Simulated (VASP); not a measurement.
# Driving VASP from ASE on PW, part 2 of 5

Do ASE scripts that read PW from different structure formats give one answer, and do several routes find one equilibrium volume? All runs use PBEsol. Left out of this account: 1 further run (self-consistent run: a reference on another mesh). The start is a cell from a database of measured crystal structures.

VASP 6.6.1; PBEsol; plane waves and PAW (P, W).

So far. Step 2 (Self-consistent run (PBEsol, through ASE)): The pressure is 15.79 GPa and the largest force 2.969 eV/Å, so the cell is not at a minimum at these settings.

## (3) A single point (PBEsol, through ASE)

The single point through ASE, with the structure read from a CIF with its space group. The mesh changes to 5×8×5, so this is no clean test of the format.

run.py reads:

```python
import numpy as np
from ase.calculators.vasp import Vasp
from ase.io import read
from ase.dft.bandgap import bandgap

atoms = read('PW.cif')

calc = Vasp(
    xc='pbesol',
    pp='PBE',
    prec='Accurate',
    encut=400,
    ediff=1e-06,
    nelm=100,
    ismear=-1,
    sigma=0.05,
    lreal=False,
    algo='Normal',
    nbands=30,
    lasph=True,
    lorbit=11,
    lwave=False,
    lcharg=False,
    kpar=8,
    isif=2,
    pp_version='64',
    setups={'P': '', 'W': ''},
    kpts=(5, 8, 5),
    gamma=True,
    txt='vasp.out',
)
atoms.calc = calc

print("energy (eV):", round(atoms.get_potential_energy(), 6))
print("Fermi level (eV):", round(calc.get_fermi_level(), 4))
print("forces (eV/A):")
print(np.round(atoms.get_forces(), 4))
print("stress (GPa, Voigt, tension positive):", np.round(atoms.get_stress() * 160.21766, 3))
gap, p1, p2 = bandgap(calc, direct=False)
print("gap on the mesh (eV):", round(gap, 4))
```

PW.cif reads:

```cif
data_PW
_cell_length_a 5.71700000
_cell_length_b 3.23800000
_cell_length_c 6.21900000
_cell_angle_alpha 90.00000000
_cell_angle_beta 90.00000000
_cell_angle_gamma 90.00000000
_space_group_name_H-M_alt 'Pnma'
_space_group_name_Hall '-P 2ac 2n'
_space_group_IT_number 62
loop_
_space_group_symop_operation_xyz
'x,y,z'
'-x,-y,-z'
'-x+1/2,-y,z+1/2'
'x+1/2,y,-z+1/2'
'x+1/2,-y+1/2,-z+1/2'
'-x+1/2,y+1/2,z+1/2'
'-x,y+1/2,-z'
'x,-y+1/2,z'
loop_
_atom_site_label
_atom_site_type_symbol
_atom_site_symmetry_multiplicity
_atom_site_Wyckoff_symbol
_atom_site_fract_x
_atom_site_fract_y
_atom_site_fract_z
_atom_site_occupancy
P1 P 4 c 0.8000000000 0.7500000000 0.6200000000 1
W1 W 4 c 0.0000000000 0.7500000000 0.1750000000 1
```

PAW data sets: P and W (PBE family, release 64).

The run is started by

```
$ export ASE_VASP_COMMAND="mpirun -np 8 vasp_std"
$ python run.py
```

The program printed:

```text
energy (eV): -79.688674
Fermi level (eV): 9.3694
forces (eV/A):
[[-0.2262 -0.     -2.9577]
 [ 0.2262  0.      2.9577]
 [ 0.2262 -0.     -2.9577]
 [-0.2262 -0.      2.9577]
 [-0.2198  0.      0.4535]
 [ 0.2198  0.     -0.4535]
 [ 0.2198  0.      0.4535]
 [-0.2198  0.     -0.4535]]
stress (GPa, Voigt, tension positive): [-13.145 -21.079 -13.308  -0.     -0.      0.   ]
gap on the mesh (eV): 0.0
```

The job ended after 18 s (8 MPI ranks of Intel Xeon Platinum 8488C (Sapphire Rapids), shared host; peak memory 2.1 GiB; 2.1 min of CPU time).

ASE turned this into the INCAR:

```
ENCUT = 400.000000
SIGMA = 0.050000
EDIFF = 1.00e-06
ALGO = Normal
GGA = PS
PREC = Accurate
ISIF = 2
ISMEAR = -1
KPAR = 8
LORBIT = 11
NBANDS = 30
NELM = 100
LASPH = .TRUE.
LCHARG = .FALSE.
LWAVE = .FALSE.
LREAL = .FALSE.
```

ASE turned this into the KPOINTS:

```
KPOINTS created by Atomic Simulation Environment
0
Gamma
5 8 5
0 0 0
```

vasp.out:

```text
[banner, memory and clock lines left out]
running    8 mpi-ranks, on    1 nodes
 distrk:  each k-point on    1 cores,    8 groups
 distr:  one band on    1 cores,    1 groups

 POSCAR found type information on POSCAR P W
 POSCAR found :  2 types and       8 ions
 [... a notice as in an earlier step ...]

 [... a notice as in an earlier step ...]

 LDA part: xc-table for (Slater+PW92), standard interpolation
 POSCAR, INCAR and KPOINTS ok, starting setup
 FFT: planning ... GRIDC
 FFT: planning ... GRID_SOFT
 FFT: planning ... GRID
 WAVECAR not read
 entering main loop
       N       E                     dE             d eps       ncg     rms          rms(c)
DAV:   1     0.132502808400E+03    0.13250E+03   -0.16737E+04  2700   0.106E+03
DAV:   2    -0.693951972560E+02   -0.20190E+03   -0.19325E+03  3350   0.263E+02
DAV:   3    -0.828222793506E+02   -0.13427E+02   -0.12961E+02  3744   0.595E+01
DAV:   4    -0.831769255637E+02   -0.35465E+00   -0.35025E+00  3602   0.100E+01
DAV:   5    -0.831858208663E+02   -0.88953E-02   -0.88774E-02  3652   0.145E+00    0.564E+01
DAV:   6    -0.802496523625E+02    0.29362E+01   -0.86162E+00  3898   0.123E+01    0.262E+01
DAV:   7    -0.797334167624E+02    0.51624E+00   -0.11833E+00  3300   0.512E+00    0.746E+00
DAV:   8    -0.797128656997E+02    0.20551E-01   -0.17166E-01  3754   0.206E+00    0.829E-01
DAV:   9    -0.797068959983E+02    0.59697E-02   -0.13346E-02  3292   0.540E-01    0.522E-01
DAV:  10    -0.797063962539E+02    0.49974E-03   -0.64692E-03  3674   0.350E-01    0.164E-01
DAV:  11    -0.797063631934E+02    0.33061E-04   -0.56509E-04  3528   0.107E-01    0.844E-02
DAV:  12    -0.797063702683E+02   -0.70750E-05   -0.55014E-05  3296   0.355E-02    0.438E-02
DAV:  13    -0.797063636555E+02    0.66128E-05   -0.38010E-05  3310   0.269E-02    0.586E-03
DAV:  14    -0.797063634958E+02    0.15970E-06   -0.29519E-06  2640   0.992E-03
   1 F= -.79706363E+02 E0= -.79688674E+02  d E =-.353793E-01
```

Parts of OUTCAR (step 3):

```text
 Found     45 irreducible k-points:

   NELECT =      44.0000    total number of electrons

 E-fermi :   9.3694

 k-point     1 :       0.0000    0.0000    0.0000
  band No.  band energies     occupation
    ...
     20       7.8626      2.00000
     21       8.3911      2.00000
     22       8.6379      2.00000
     23       8.7368      1.99999
     24       8.9989      1.99879
     25      10.2807      0.00000
     26      10.6028      0.00000
     27      10.6389      0.00000
     28      10.8559      0.00000
     29      11.6325      0.00000
    ...

 k-point     2 :       0.2000    0.0000    0.0000
  band No.  band energies     occupation
    ...
     19       7.6755      2.00000
     20       7.7633      2.00000
     21       8.1185      2.00000
     22       8.1793      2.00000
     23       9.2574      1.80742
     24       9.9987      0.00001
     25      10.1514      0.00000
     26      10.5920      0.00000
     27      10.6811      0.00000
     28      10.8858      0.00000
    ...

  Total        9.4455758     15.1463508      9.5620969     -0.0000000      0.0000000      0.0000000
  in kB      131.4538857    210.7914539    133.0755069     -0.0000000      0.0000000      0.0000000
  external PRESSURE =     158.4402822 kB  Pullay stress =       0.0000000 kB

 POSITION                                       TOTAL-FORCE (eV/Angst)
 -----------------------------------------------------------------------------------
      4.57360      2.42850      3.85578        -0.226223     -0.000000     -2.957682
      1.14340      0.80950      2.36322         0.226223      0.000000      2.957682
      4.00190      0.80950      0.74628         0.226223     -0.000000     -2.957682
      1.71510      2.42850      5.47272        -0.226223     -0.000000      2.957682
      0.00000      2.42850      1.08832        -0.219848      0.000000      0.453522
      0.00000      0.80950      5.13068         0.219848      0.000000     -0.453522
      2.85850      0.80950      4.19782         0.219848      0.000000      0.453522
      2.85850      2.42850      2.02118        -0.219848      0.000000     -0.453522
 -----------------------------------------------------------------------------------
    total drift:                               -0.000000     -0.000000      0.000000

  FREE ENERGIE OF THE ION-ELECTRON SYSTEM (eV)
  ---------------------------------------------------
  free  energy   TOTEN  =       -79.7063634958 eV

  energy  without entropy=      -79.6709841919  energy(sigma->0) =      -79.68867384

 total charge
# of ion       s       p       d       tot
------------------------------------------
    1        1.017   1.533   0.000   2.550
    2        1.017   1.533   0.000   2.550
    3        1.017   1.533   0.000   2.550
    4        1.017   1.533   0.000   2.550
    5        0.614   0.738   4.554   5.907
    6        0.614   0.738   4.554   5.907
    7        0.614   0.738   4.554   5.907
    8        0.614   0.738   4.554   5.907
--------------------------------------------------
tot          6.525   9.087  18.216  33.828

[... 8 parts as in an earlier step ...]

[... 6 further parts left out ...]
```

This step gave:

| Item | Value |
| --- | --- |
| free energy (TOTEN) | -79.7064 eV |
| energy at zero smearing | -79.6887 eV |
| Fermi energy | 9.369 eV |
| pressure | 15.84 GPa |

Force by atom:

```
atom  x (eV/Å)  y (eV/Å)  z (eV/Å)  size
  P1     -0.23      0.00     -2.96  2.97
  P2      0.23      0.00      2.96  2.97
  P3      0.23      0.00     -2.96  2.97
  P4     -0.23      0.00      2.96  2.97
  W5     -0.22      0.00      0.45  0.50
  W6      0.22      0.00     -0.45  0.50
  W7      0.22      0.00      0.45  0.50
  W8     -0.22      0.00     -0.45  0.50
```

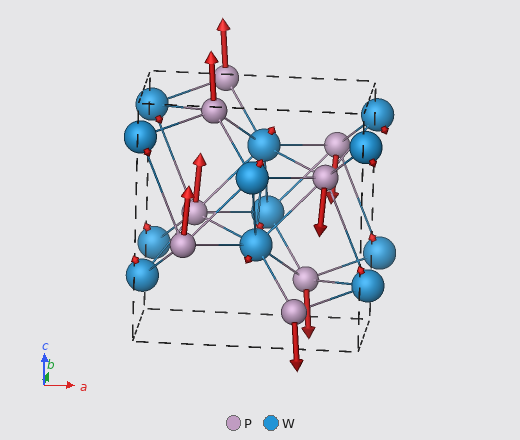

Force as arrows, the longest 2.97 eV/Å. 1×2×1 cells are drawn. Some periodic images of atoms are drawn too.

The energy lies +0.44 meV an atom from the first script, on another mesh.

(Continued in part 3 of 5.)

[Lines on the potential files, build, host, timing and source positions are cut from VASP's logs without a mark.]

[Logs are printed without paths, hosts, clocks, repeated set-up lines and the standing remarks that a program may print on its own settings, such as how far it seeks lower states.]

[Hosts, paths, dates, database ids (printed as entryN), source tags and the programs' standing remarks are cut or masked in the printed files.]

[A measured line is paired with the nearest computed mode of its activity, which favours agreement.]

[In band tables of VASP the shares of atoms and orbitals are scaled to a sum of 1 inside the atoms' spheres.]
